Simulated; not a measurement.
# Valence spectra of SnSeS from ultraviolet to X-rays

SnSeS in the trigonal space group P3m1; a = 3.760 Å and c = 6.364 Å. Computed with LDA (a plane-wave cutoff of 420 eV and 12 × 12 × 4 k-points); the density of states was taken on 12 × 12 × 6 k-points. Each shell's density of states is weighted with its atomic cross section and its angular factor (linearly polarised light, analyser at 30°) and broadened (Gaussian of 0.45 eV, Lorentzian of 0.2 eV).

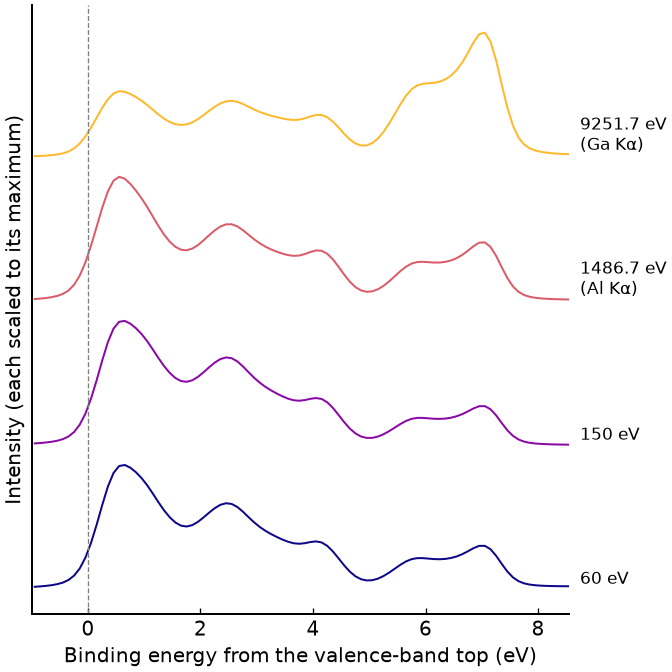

Shares of the plotted intensity:

| photon energy | S 3p (%) | Se 4p (%) | Sn 5s (%) | Sn 5p (%) |
| --- | --- | --- | --- | --- |
| 60 eV | 64 | 10 | 6 | 2 |
| 150 eV | 69 | 16 | 5 | 2 |
| 1486.7 eV (Al Kα) | 16 | 50 | 12 | 10 |
| 9251.7 eV (Ga Kα) | 2 | 30 | 36 | 13 |

The strongest peak in the plot lies at 0.7 eV for 60 eV photons and at 7.1 eV for 9251.7 eV photons. Sn 5s gives 6 % of the plotted intensity at 60 eV and 36 % at 9251.7 eV. Other strong lines lie outside the plot: a mix of S 3s and Se 4s at 11.6 eV and Sn 4d at 21.0 eV. Measured levels of such inner shells lie deeper. Spin–orbit coupling, left out here, splits the Sn 4d line.

Kohn–Sham levels stand in for ionisation energies here, which is an approximation. Spin–orbit coupling is left out; with Se and Sn it would split and shift some states. The run says nothing on whether this crystal structure is the stable one.

Run time: 15 s on 4 threads of AMD EPYC 7R43 (Zen 3), shared host (SCF, fields at the nuclei and DOS, LDA, SnSeS, 3 atoms, k-mesh 12×12×4, cutoff 420 eV, dense mesh 12×12×6).
